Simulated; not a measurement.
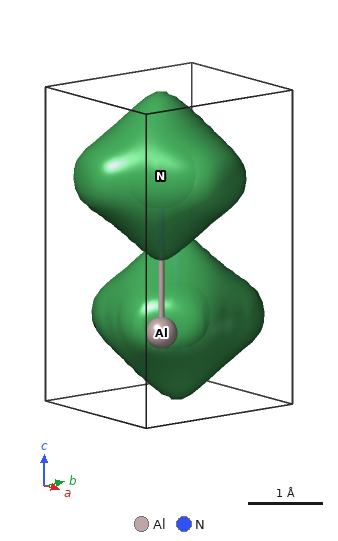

Figure 1: AlN. Isosurface of the electron localisation function at 0.7 (green), seen slightly off an axis. Only the valence region is drawn (cores and ρ < 0.01 e/Å³ removed). Sticks mark near contacts.

Space group P6₃/mmc; a structure from a database of computed crystals, not necessarily the ambient phase; computed pressure about −15 GPa in this cell; PAW files of the earlier set (soft_1).

Theory: DFT PBEsol, scalar-relativistic, plane waves, PAW.

Core electrons are frozen (PAW), and the valence fields are smoothed inside the atomic spheres.

```
CELL_PARAMETERS angstrom
3.38070 0.00000 0.00000
-1.69035 2.92777 0.00000
0.00000 0.00000 4.30560
ATOMIC_POSITIONS crystal
Al 0.33333 0.66667 0.75000
Al 0.66667 0.33333 0.25000
N 0.33333 0.66667 0.25000
N 0.66667 0.33333 0.75000
```

Identify the bonds, lone pairs and shells in this picture.

At this value the surface marks out two regions on N in which the atom's valence shell and bonds are merged, counted in one cell of 4 atoms. Any copies at cell faces, edges or corners count once. Along the contacts the grid gives the following. Al–N (1.95 Å): the ELF peaks at about 0.90 between the atoms. Al–N (2.15 Å): the ELF peaks at about 0.85 in the valence shell of N, 0.8 Å from its nucleus, and is about 0.75 at the midpoint.

Cost: the PBEsol single point behind this (4 atoms in its input) needed 0.92 s of wall time on one thread of AMD EPYC 9R45 (Zen 5), with a peak memory of 0.38 GiB. The command was `dft run input.yaml --threads 1 --pin off --max-ram 2048MiB --backend cpu --events-out ev --progress --plain --runs-dir out`. The host was shared, and the program was a development build.
